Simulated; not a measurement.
## I_F in LiF (Fm-3m), charge −1

One charge state (−1) of a substitutional impurity in LiF (Fm-3m), run in a cell of 54 host atoms with 1 F taken out and 1 I put in.

Calculated with an electronic-structure code; plane-wave PAW DFT, PBEsol; relaxation and single points of a defect supercell at fixed charge in a uniform background.

**1. The structure**

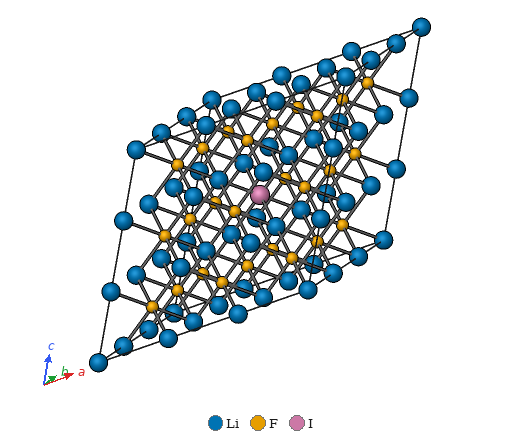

The cell as given, slightly off an axis (lithium blue, fluorine orange, iodine pink). Bonds to atoms that aren't drawn are left out. Some periodic images of atoms are drawn too.

The cell holds 54 atoms: 27 Li, 26 F and 1 I. Cell: a = 8.499 Å, b = 8.499 Å, c = 8.499 Å, α = 60.0°, β = 60.0°, γ = 60.0°. It derives from LiF (space group Fm-3m). Nearest the centre at fractional (0.500, 0.500, 0.500): I28 at 0.00 Å, Li29 at 2.00 Å, Li35 at 2.00 Å, Li51 at 2.00 Å, Li47 at 2.00 Å, Li45 at 2.00 Å, Li33 at 2.00 Å, F12 at 2.83 Å. The cell carries charge −1.

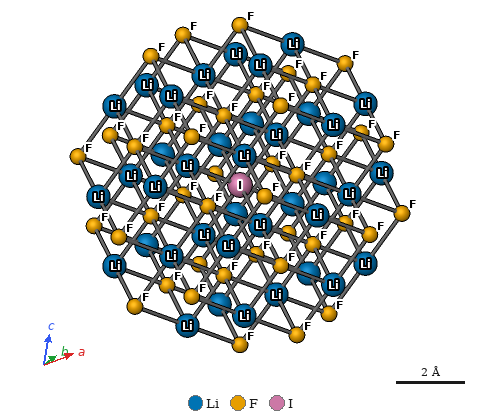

The atoms within 5 Å of the centre.

Known beforehand: the electronic dielectric constant, 2.09, and the static one, 9.46, from a response run on this crystal (DFPT, PBEsol) at that run's own cell.

The cell's shortest repeat is 8.5 Å.

The total moment is held at 1 μB.

**2. Relaxing the atoms, PBEsol**

Each atom starts 0.05 Å or so off its site in a random direction: a symmetric start keeps its symmetry, and would miss off-centre moves and Jahn–Teller distortions. Forces are taken at one point at (¼, ¼, ¼). The cell holds 1 electron more than the neutral one, with a uniform background that keeps it neutral on the whole. The electron count is odd, so at least one spin is unpaired; this run locks the moment at 1 μB.

Contents of qm1_M1.relax/input.yaml:

```yaml
crystal:
  lattice:
    - [0.0, 6.00988155, 6.00988155]
    - [6.00988155, 0.0, 6.00988155]
    - [6.00988155, 6.00988155, 0.0]
  atoms:
    - { symbol: Li, position: [0.0, 0.0, 0.0] }
    - { symbol: F, position: [0.16666667, 0.16666667, 0.16666667] }
    - { symbol: Li, position: [0.0, 0.0, 0.33333333] }
    - { symbol: F, position: [0.16666667, 0.16666667, 0.5] }
    - { symbol: Li, position: [0.0, 0.0, 0.66666667] }
    - { symbol: F, position: [0.16666667, 0.16666667, 0.83333333] }
    - { symbol: Li, position: [0.0, 0.33333333, 0.0] }
    - { symbol: F, position: [0.16666667, 0.5, 0.16666667] }
    - { symbol: Li, position: [0.0, 0.33333333, 0.33333333] }
    - { symbol: F, position: [0.16666667, 0.5, 0.5] }
    - { symbol: Li, position: [0.0, 0.33333333, 0.66666667] }
    - { symbol: F, position: [0.16666667, 0.5, 0.83333333] }
    - { symbol: Li, position: [0.0, 0.66666667, 0.0] }
    - { symbol: F, position: [0.16666667, 0.83333333, 0.16666667] }
    - { symbol: Li, position: [0.0, 0.66666667, 0.33333333] }
    - { symbol: F, position: [0.16666667, 0.83333333, 0.5] }
    - { symbol: Li, position: [0.0, 0.66666667, 0.66666667] }
    - { symbol: F, position: [0.16666667, 0.83333333, 0.83333333] }
    - { symbol: Li, position: [0.33333333, 0.0, 0.0] }
    - { symbol: F, position: [0.5, 0.16666667, 0.16666667] }
    - { symbol: Li, position: [0.33333333, 0.0, 0.33333333] }
    - { symbol: F, position: [0.5, 0.16666667, 0.5] }
    - { symbol: Li, position: [0.33333333, 0.0, 0.66666667] }
    - { symbol: F, position: [0.5, 0.16666667, 0.83333333] }
    - { symbol: Li, position: [0.33333333, 0.33333333, 0.0] }
    - { symbol: F, position: [0.5, 0.5, 0.16666667] }
    - { symbol: Li, position: [0.33333333, 0.33333333, 0.33333333] }
    - { symbol: I, position: [0.5, 0.5, 0.5] }
    - { symbol: Li, position: [0.33333333, 0.33333333, 0.66666667] }
    - { symbol: F, position: [0.5, 0.5, 0.83333333] }
    - { symbol: Li, position: [0.33333333, 0.66666667, 0.0] }
    - { symbol: F, position: [0.5, 0.83333333, 0.16666667] }
    - { symbol: Li, position: [0.33333333, 0.66666667, 0.33333333] }
    - { symbol: F, position: [0.5, 0.83333333, 0.5] }
    - { symbol: Li, position: [0.33333333, 0.66666667, 0.66666667] }
    - { symbol: F, position: [0.5, 0.83333333, 0.83333333] }
    - { symbol: Li, position: [0.66666667, 0.0, 0.0] }
    - { symbol: F, position: [0.83333333, 0.16666667, 0.16666667] }
    - { symbol: Li, position: [0.66666667, 0.0, 0.33333333] }
    - { symbol: F, position: [0.83333333, 0.16666667, 0.5] }
    - { symbol: Li, position: [0.66666667, 0.0, 0.66666667] }
    - { symbol: F, position: [0.83333333, 0.16666667, 0.83333333] }
    - { symbol: Li, position: [0.66666667, 0.33333333, 0.0] }
    - { symbol: F, position: [0.83333333, 0.5, 0.16666667] }
    - { symbol: Li, position: [0.66666667, 0.33333333, 0.33333333] }
    - { symbol: F, position: [0.83333333, 0.5, 0.5] }
    - { symbol: Li, position: [0.66666667, 0.33333333, 0.66666667] }
    - { symbol: F, position: [0.83333333, 0.5, 0.83333333] }
    - { symbol: Li, position: [0.66666667, 0.66666667, 0.0] }
    - { symbol: F, position: [0.83333333, 0.83333333, 0.16666667] }
    - { symbol: Li, position: [0.66666667, 0.66666667, 0.33333333] }
    - { symbol: F, position: [0.83333333, 0.83333333, 0.5] }
    - { symbol: Li, position: [0.66666667, 0.66666667, 0.66666667] }
    - { symbol: F, position: [0.83333333, 0.83333333, 0.83333333] }
  host:
    repeats: [3, 3, 3]
    atoms:
      - { symbol: Li, position: [0.0, 0.0, 0.0] }
      - { symbol: F, position: [0.5, 0.5, 0.5] }
total_charge: -1
basis:
  ecutwfc: 420
  xc_grid: 2
hamiltonian:
  xc: pbesol
  pseudopotentials: { kind: paw, paw: { folder: soft_1 }, xc_functional: pbe }
kpoints:
  mp_grid: { grid: [1, 1, 1], shift: [0.25, 0.25, 0.25] }
magnetization:
  spin_polarized: true
  initial_magnetization: 1
  spin_locking: { lock_magnetization: hard }
scf:
  occupations: { method: fixed }
  max_iter: 60
output:
  forces: true
  charged_corrections:
    epsilon: 2.09
    static_epsilon: 9.46
    defect_position: [0.5, 0.5, 0.5]
relax:
  f_tol: 0.02
  max_steps: 80
  random_displacement: { amplitude: 0.05, seed: 5047 }
checkpoint:
  write: "../qm1_M1.relax.run"
  compress: false
  write_wavefunctions: true
  write_every: 100000
```

Launch:

```console
> dft run input.yaml --threads 4 --pin off --max-ram 7536MiB --backend cpu --events-out ev --progress --plain --runs-dir out
```

Numbers of over 12 decimals in the logs are rounded to 6 here.

Output:

```text
[... repeated set-up lines and file paths are left out, and long positions are rounded to six places ...]
Engine: dft, aarch64-unknown-linux-gnu
Pseudopotentials: kind: paw
Pseudopotential: Li, paw, valence charge 3, recommended cutoff 420 eV (normal), soft_1/Li.paw
Pseudopotential: F, paw, valence charge 7, recommended cutoff 420 eV (normal), soft_1/F.paw
Pseudopotential: I, paw, valence charge 17, recommended cutoff 420 eV (normal), soft_1/I.paw
Functional definition: PBEsol
  exchange = pbesol_x
  correlation = pbesol_c
Crystal: 54 atoms, lattice volume = 434.138 Å³
Basis set: ecut = 420 eV, 8441 PW (Γ), exchange–correlation on 120×120×120 points (8 copies of the dense FFT grid, shifted against one another)
Bands: 195, of which v1, the nominal top of the filled ones, is band 141 counted from 1 (140 counted from 0)
Symmetry: 1 space group operations
k-points: 1
Non-local potential: Li, projectors of the file, l = 0: 3, l = 1: 2, l = 2: 1
Non-local potential: F, projectors of the file, l = 0: 2, l = 1: 2, l = 2: 1
Non-local potential: I, projectors of the file, l = 0: 2, l = 1: 2, l = 2: 2, l = 3: 1
PAW form: soft (Blöchl's): semilocal exchange-correlation on the pseudo side does not see the compensation charge
PAW frozen core: F, regenerated for the run's functional, and the local potential with it (the file was generated under x = pbe(κ = 0.804, μ = 0.219515), c = pbe(β = 0.066725))
PAW frozen core: I, regenerated for the run's functional, and the local potential with it (the file was generated under x = pbe(κ = 0.804, μ = 0.219515), c = pbe(β = 0.066725))
PAW one-centre angular grid: Li, 110 points (default); XC on 64 Gauss nodes
PAW one-centre angular grid: F, 110 points (default); XC on 64 Gauss nodes
PAW one-centre angular grid: I, 590 points (default); XC on 64 Gauss nodes
Initial density: superposition of atomic densities (chi_scale 0.1, normalization cell, long waves kept (reshape's long-wave potential 0.97 eV rms))
Starting moments: Σ|m| = 1 μB on 54 of 54 sites
Initial wavefunctions: pseudopotential atomic-orbital guess
Functional: x = pbesol(κ = 0.804, μ = 0.123457), c = pbesol(β = 0.046)
SCF iter   1: F=—  HF=-33803.331355 eV  |F-HF|=—  |Δ(HF+E_count)|=         —  Δρ=4.83e-2 (↑4.83e-2 ↓4.81e-2)  dr2=5.98e1  dr2_m=1.07e-1  M=1.000 μB ∫|m|=1.036 μB  β_m=0.30  ethr=3.10e-3  ⟨swp⟩=6.0  Hψ=1342  notcnv=0  defer=104
preconditioner: auto → Resta (q_TF=auto, 2.537 Å⁻¹)  ε∞=3.6  [insulator: Δε(μ)=0.116 eV  Ē_g=14.170 eV  n_scr=112 (ndim 8)  ℏωp=22.8 eV  f_vac=0.000  ε∞_Penn≈3.6]
spin=Collinear: Resta preconditioning applied to the charge; magnetization (m = ρ↑ − ρ↓) channel mixes plain (no charge-response kernel on spin).
SCF iter   2: F=—  HF=-33792.487907 eV  |F-HF|=—  |Δ(HF+E_count)|=    1.08e1  Δρ=2.65e-2 (↑2.60e-2 ↓2.65e-2)  dr2=2.38e1  dr2_m=4.37e-2  M=1.000 μB ∫|m|=1.032 μB  β_m=0.49  ethr=3.10e-3  ⟨swp⟩=4.5  Hψ=718  notcnv=0  defer=101
SCF iter   3: F=—  HF=-33786.693668 eV  |F-HF|=—  |Δ(HF+E_count)|=    5.79e0  Δρ=9.24e-3 (↑9.24e-3 ↓9.24e-3)  dr2=1.54e0  dr2_m=4.80e-2  M=1.000 μB ∫|m|=1.057 μB  β_m=0.55  ethr=3.10e-3  ⟨swp⟩=4.0  Hψ=865  notcnv=0  defer=102
SCF iter   4: F=—  HF=-33786.371951 eV  |F-HF|=—  |Δ(HF+E_count)|=   3.22e-1  Δρ=3.38e-3 (↑3.14e-3 ↓3.38e-3)  dr2=1.69e-1  dr2_m=6.91e-3  M=1.000 μB ∫|m|=1.040 μB  β_m=0.64  ethr=5.46e-4  ⟨swp⟩=2.5  Hψ=584  notcnv=0  defer=103
SCF iter   5: F=—  HF=-33786.370749 eV  |F-HF|=—  |Δ(HF+E_count)|=   1.20e-3  Δρ=1.27e-3 (↑1.18e-3 ↓1.27e-3)  dr2=1.79e-2  dr2_m=3.62e-4  M=1.000 μB ∫|m|=1.031 μB  β_m=0.67  ethr=6.02e-5  ⟨swp⟩=3.5  Hψ=637  notcnv=0  defer=105
SCF iter   6: F=—  HF=-33786.373325 eV  |F-HF|=—  |Δ(HF+E_count)|=   2.58e-3  Δρ=5.13e-4 (↑5.13e-4 ↓4.73e-4)  dr2=2.85e-3  dr2_m=5.87e-5  M=1.000 μB ∫|m|=1.031 μB  β_m=0.74  ethr=6.37e-6  ⟨swp⟩=2.5  Hψ=523  notcnv=0  defer=105
SCF iter   7: F=—  HF=-33786.374215 eV  |F-HF|=—  |Δ(HF+E_count)|=   8.90e-4  Δρ=6.55e-5 (↑6.33e-5 ↓6.55e-5)  dr2=7.25e-5  dr2_m=1.81e-6  M=1.000 μB ∫|m|=1.031 μB  β_m=0.87  ethr=1.01e-6  ⟨swp⟩=2.0  Hψ=471  notcnv=0  defer=105
SCF iter   8: F=—  HF=-33786.374253 eV  |F-HF|=—  |Δ(HF+E_count)|=   3.81e-5  Δρ=4.21e-5 (↑4.01e-5 ↓4.21e-5)  dr2=1.68e-5  dr2_m=1.09e-7  M=1.000 μB ∫|m|=1.031 μB  β_m=0.80  ethr=3.56e-9  ⟨swp⟩=4.0  Hψ=1125  notcnv=0
SCF iter   9: F=-33786.374249 eV  HF=-33786.374251 eV  |F-HF|=1.70e-6  |Δ(HF+E_count)|=   2.56e-6  Δρ=1.49e-5 (↑1.49e-5 ↓1.45e-5)  dr2=2.41e-6  dr2_m=1.79e-8  M=1.000 μB ∫|m|=1.031 μB  ethr=3.56e-9  ⟨swp⟩=3.0  Hψ=902  notcnv=0
SCF 1 converged in 9 iterations: F = -33786.374249 eV  dr2 = 2.41e-6
  greatest PAW one-centre occupation: 1.000 electrons in one spin orbital (limit 2), on the Li atom at site 44 (counted from 0), in its partial waves of l = 0
relax step   1: F+E_penalty+E_count = -33786.37424895 eV  Δ(F+E_penalty+E_count) = +0.000e0 eV  max|allowed force component| = 6.623e0 eV/Å  Δτ_max = 0.0000 Å  (9 SCF iters, dr2 threshold 1.00e-5 eV, accepted)
[... the SCF cycles and remarks between the steps are left out from here to the last step ...]
relax step   2: F+E_penalty+E_count = -33790.28191401 eV  Δ(F+E_penalty+E_count) = -3.908e0 eV  max|allowed force component| = 2.670e0 eV/Å  Δτ_max = 0.1884 Å  (6 SCF iters, dr2 threshold 1.00e-4 eV, accepted)
relax step   3: F+E_penalty+E_count = -33791.58254796 eV  Δ(F+E_penalty+E_count) = -1.301e0 eV  max|allowed force component| = 1.339e-1 eV/Å  Δτ_max = 0.1985 Å  (6 SCF iters, dr2 threshold 1.00e-4 eV, accepted)
relax step   4: F+E_penalty+E_count = -33791.62548994 eV  Δ(F+E_penalty+E_count) = -4.294e-2 eV  max|allowed force component| = 4.972e-2 eV/Å  Δτ_max = 0.1942 Å  (7 SCF iters, dr2 threshold 1.12e-6 eV, accepted)
relax step   5: F+E_penalty+E_count = -33791.62731788 eV  Δ(F+E_penalty+E_count) = -1.828e-3 eV  max|allowed force component| = 4.244e-2 eV/Å  Δτ_max = 0.0303 Å  (6 SCF iters, accepted)
SCF iter   1: F=—  HF=-33791.626119 eV  |F-HF|=—  |Δ(HF+E_count)|=         —  Δρ=9.44e-4 (↑8.69e-4 ↓9.44e-4)  dr2=5.01e-3  dr2_m=2.34e-5  M=1.000 μB ∫|m|=1.030 μB  β_m=0.30  ethr=1.81e-5  ⟨swp⟩=6.0  Hψ=740  notcnv=0  defer=105
SCF iter   2: F=—  HF=-33791.627284 eV  |F-HF|=—  |Δ(HF+E_count)|=   1.16e-3  Δρ=6.80e-4 (↑6.24e-4 ↓6.80e-4)  dr2=2.70e-3  dr2_m=1.25e-5  M=1.000 μB ∫|m|=1.030 μB  β_m=0.65  ethr=1.78e-6  ⟨swp⟩=1.0  Hψ=406  notcnv=0  defer=105
SCF iter   3: F=—  HF=-33791.628583 eV  |F-HF|=—  |Δ(HF+E_count)|=   1.30e-3  Δρ=5.94e-5 (↑5.94e-5 ↓5.91e-5)  dr2=4.07e-5  dr2_m=2.54e-7  M=1.000 μB ∫|m|=1.030 μB  β_m=0.61  ethr=9.62e-7  ⟨swp⟩=2.0  Hψ=580  notcnv=0  defer=105
SCF iter   4: F=—  HF=-33791.629155 eV  |F-HF|=—  |Δ(HF+E_count)|=   5.72e-4  Δρ=2.58e-5 (↑2.55e-5 ↓2.58e-5)  dr2=6.54e-6  dr2_m=6.32e-8  M=1.000 μB ∫|m|=1.030 μB  β_m=0.80  ethr=1.45e-8  ⟨swp⟩=2.0  Hψ=491  notcnv=0  defer=105
SCF iter   5: F=—  HF=-33791.629159 eV  |F-HF|=—  |Δ(HF+E_count)|=   3.49e-6  Δρ=5.26e-6 (↑4.91e-6 ↓5.26e-6)  dr2=3.63e-7  dr2_m=3.06e-9  M=1.000 μB ∫|m|=1.030 μB  β_m=0.88  ethr=2.33e-9  ⟨swp⟩=2.0  Hψ=575  notcnv=0  defer=105
SCF iter   6: F=-33791.629159 eV  HF=-33791.629159 eV  |F-HF|=1.34e-9  |Δ(HF+E_count)|=   2.03e-7  Δρ=1.36e-6 (↑1.36e-6 ↓1.34e-6)  dr2=2.13e-8  dr2_m=1.99e-10  M=1.000 μB ∫|m|=1.030 μB  ethr=3.56e-11  ⟨swp⟩=4.0  Hψ=966  notcnv=0
SCF 6 converged in 6 iterations: F = -33791.629159 eV  dr2 = 2.13e-8
relax step   6: F+E_penalty+E_count = -33791.62915907 eV  Δ(F+E_penalty+E_count) = -1.841e-3 eV  max|allowed force component| = 6.681e-3 eV/Å  Δτ_max = 0.0241 Å  (6 SCF iters, accepted)
NSCF: frozen V_eff on 1 k-points
the band table was solved once a step of the walk had ended and its energy, with any forces and stress, was formed, with the checks that follow a solve (1895 applications of the Hamiltonian). They found nothing against the state; [...]
SCF converged after 6 iterations
Stability checked in part: among states of this total moment the steps that led to this state did not find it unstable. No probe was made; neither looks for a lower state of another moment (fixed_total_moment; see scf.lower_state_search)
Magnetization: 1.0000 μB (141.0000 up, 140.0000 down)
Absolute magnetization: 1.0333 μB (∫|ρ↑−ρ↓|, with the PAW one-centre terms)
Spin contamination: 0.0005 ħ² per cell (⟨S²⟩ above its minimum at these occupations)
Per-site moments (μB) at R_I (Å): [(0.00511596, 0.794413), (0.0037248, 0.817080), (0.00589007, 0.786395), [... 51 left out ...]
Free energy (F): -33791.629159 eV
Harris-Foulkes:  -33791.629159 eV  (|F-HF|=1.34e-9)
Internal energy: -33791.629159 eV  (E = F + TS)
E sigma→0 (E₀):  -33791.629159 eV
Fermi energy:    11.126519 (↑ 11.126519, ↓ 4.374223) eV
--- Per-component energies (eV) ---
  E_band       = -3278.654421
  E_kinetic    = 5832.413717
  E_local      = -18387.904484  (includes V_loc(G=0)·N_el)
  E_nonlocal   = 1882.223305
  E_hartree    = 6553.835215
  E_xc         = -2366.890616
  E_vxc        = -3031.135060  (∫ρ·V_xc dr)
  E_paw        = -10478.618642  (= ΣΔE_a)
  E_vpaw       = -2681.948161  (= ΣTr[D̂ρ^β])
  E_aug_tail   = 0.023070  (compensation charges beyond the density's cutoff)
  E_ewald      = -16828.226368
  E_core_change = 1.515645  (= ΣΔE_core)
  E_smearing   = -0.000000  (= −TS)
  E_closure    = 0.000000  (closes the sum)
  E_deformation_potential = -16.635215  (in the stress; not in F)
  Σ components = -33791.629159   (vs F -33791.629159, Δ=0.00e0)
--- Forces (eV/Å), atoms counted from 1 ---
  atom   1  Li     0.00018246     0.00004222    -0.00024872
  atom   2  F     -0.00246023    -0.00050150    -0.00059879
  [... 7 atoms left out ...]
  atom  10  F     -0.00004030    -0.00638085     0.00583752
  [... 13 atoms left out ...]
  atom  24  F      0.00127999     0.00287053     0.00248982
  [... 3 atoms left out ...]
  atom  28  I      0.00068002     0.00002887     0.00007244
  atom  29  Li     0.00093557     0.00193005     0.00109899
  [... 2 atoms left out ...]
  atom  32  F     -0.00128090    -0.00295483    -0.00225763
  atom  33  Li    -0.00082243     0.00523884    -0.00130124
  [... 1 atom left out ...]
  atom  35  Li    -0.00434618    -0.00058498     0.00036269
  [... 9 atoms left out ...]
  atom  45  Li     0.00357025     0.00087535    -0.00092684
  [... 1 atom left out ...]
  atom  47  Li     0.00051092    -0.00557710     0.00100289
  [... 3 atoms left out ...]
  atom  51  Li    -0.00104094    -0.00156717    -0.00013041
  [... 3 atoms left out ...]
  max |Σ_I F_I| component: 1.91e-6 eV/Å
--- Charged-cell corrections in eV (Makov–Payne, q = -1.000 e, ε = 9.460) ---
  F (periodic)     = -33791.629159  (uncorrected; the corrections below are reported, never added to it)
  E_corr1          = +0.290309  (monopole, q²α_M/2εL)
  F Makov-Payne    = -33791.338850  (F + E_corr1; no measured alignment; for a localised charge, not one spread in a band: unchecked)
  no potential alignment in this run, which stands beside a crystal: run the host's input off dft write-host-input, and read the two finished runs by dft place-levels (neither reads a slab, a wire or a sheet, whose cell leaves a vacuum)
--- Band table (eV) ---
  k-point 0 ↑: bands = ["-38.5475", "-38.5462", "-38.5315", "-38.5241", [... 187 left out ...] "19.0764", "19.1235", "19.2872", "19.3954"]
  k-point 0 ↓: bands = ["-38.5339", "-38.5323", "-38.5167", "-38.5096", [... 187 left out ...] "19.2127", "19.2404", "19.3976", "19.4962"]
--- Relaxed structure (6 steps of the walk, 6 accepted, 0 SCFs on fresh bases) ---
  F+E_penalty+E_count = -33791.62915907 eV   max|allowed force component| = 6.681e-3 eV/Å
  atoms:
    - { symbol: Li, position: [9.004394392800492e-5, -0.000224, 0.000290] }
    - { symbol: F, position: [0.166471, 0.167509, 0.165622] }
    [... 7 atoms left out ...]
    - { symbol: F, position: [0.153542, 0.495162, 0.503676] }
    [... 13 atoms left out ...]
    - { symbol: F, position: [0.506372, 0.150971, 0.845835] }
    [... 3 atoms left out ...]
    - { symbol: I, position: [0.500080, 0.499629, 0.500249] }
    - { symbol: Li, position: [0.304708, 0.304318, 0.673428] }
    [... 2 atoms left out ...]
    - { symbol: F, position: [0.493878, 0.848604, 0.154769] }
    - { symbol: Li, position: [0.304949, 0.715666, 0.304429] }
    [... 1 atom left out ...]
    - { symbol: Li, position: [0.305090, 0.674924, 0.715950] }
    [... 9 atoms left out ...]
    - { symbol: Li, position: [0.695269, 0.325171, 0.283883] }
    [... 1 atom left out ...]
    - { symbol: Li, position: [0.695218, 0.284230, 0.696088] }
    [... 3 atoms left out ...]
    - { symbol: Li, position: [0.695162, 0.695358, 0.326895] }
    [... 3 atoms left out ...]
```

Run time: 50 s. Hardware: 4 threads of Arm Neoverse V1, shared host; peak memory 1.3 GiB.

The steps of the relaxation:

```csv
step,energy less that of the first step (eV),largest force component (eV/Å)
1,0.0000,6.6228
2,-3.9077,2.6699
3,-5.2083,0.1339
4,-5.2512,0.0497
5,-5.2531,0.0424
6,-5.2549,0.0067
```

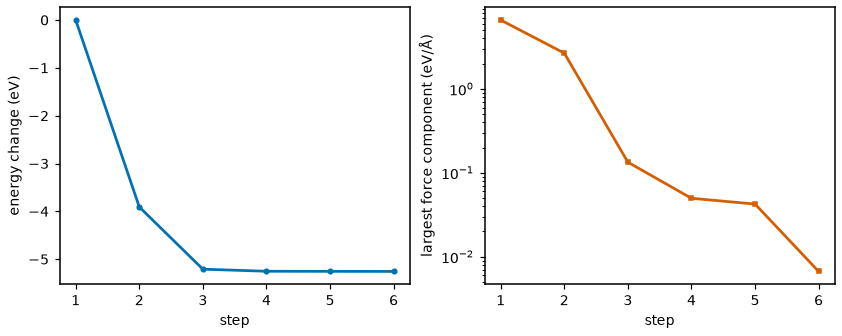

Energy and largest force along the relaxation.

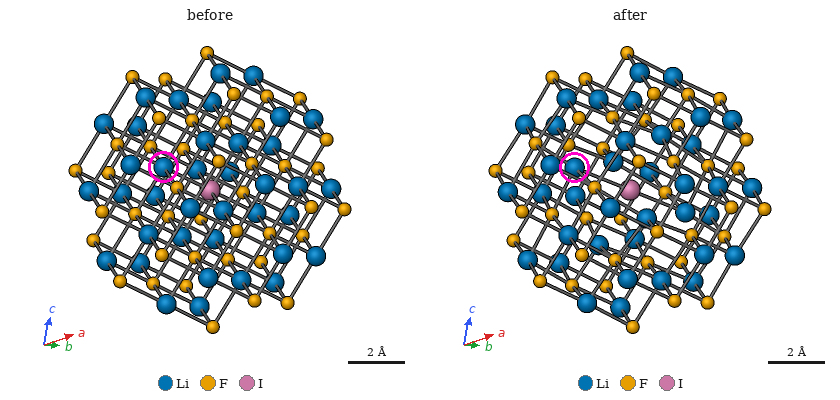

Before and after: the atoms that start within 5 Å of the centre. Li29, which moves most, is ringed if it is among them.

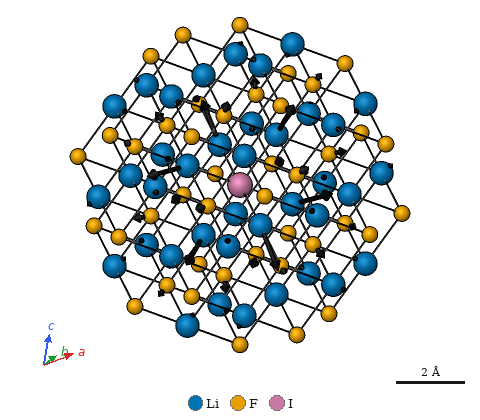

Displacements in the relaxation from the typed sites near the centre, exaggerated; the longest in the cell stands for 0.39 Å.

The atoms that moved most (Å, from the sites as typed, ahead of the random displacement):

```csv
atom,dx,dy,dz,length
Li29,-0.134,-0.133,-0.346,0.394
Li51,0.133,0.131,0.344,0.392
Li45,-0.347,-0.127,0.123,0.389
Li33,0.120,-0.346,0.124,0.387
Li47,-0.119,0.347,-0.123,0.386
Li35,0.345,0.125,-0.120,0.386
F24,-0.020,0.112,-0.055,0.126
F32,0.020,-0.110,0.056,0.125
```

The largest force component ends at 0.0067 eV/Å, within the tolerance of 0.02 eV/Å. The energy fell by 5.25 eV, counted from the randomly displaced start.

Neighbours of I28 at the end:

```csv
atom,distance (Å)
Li29,2.356
Li45,2.356
Li47,2.356
Li33,2.356
Li35,2.356
Li51,2.356
F40,2.949
F12,2.949
F44,2.950
F10,2.950
F16,2.950
F46,2.950
F22,2.950
F26,2.950
F24,2.951
F30,2.951
```

[end of part 1 of 2]

[Logs are printed without paths, hosts, clocks, repeated set-up lines and the standing remarks that a program may print on its own settings, such as how far it seeks lower states.]

[Hosts, paths, dates, database ids (printed as entryN), source tags and the programs' standing remarks are cut or masked in the printed files.]

[A defect's name tells the site on which it was built; relaxed atoms can leave that site.]

[For some hosts the program warned that the k-mesh of the response run may be too coarse for force constants and the static dielectric constant; such warnings are not shown here.]
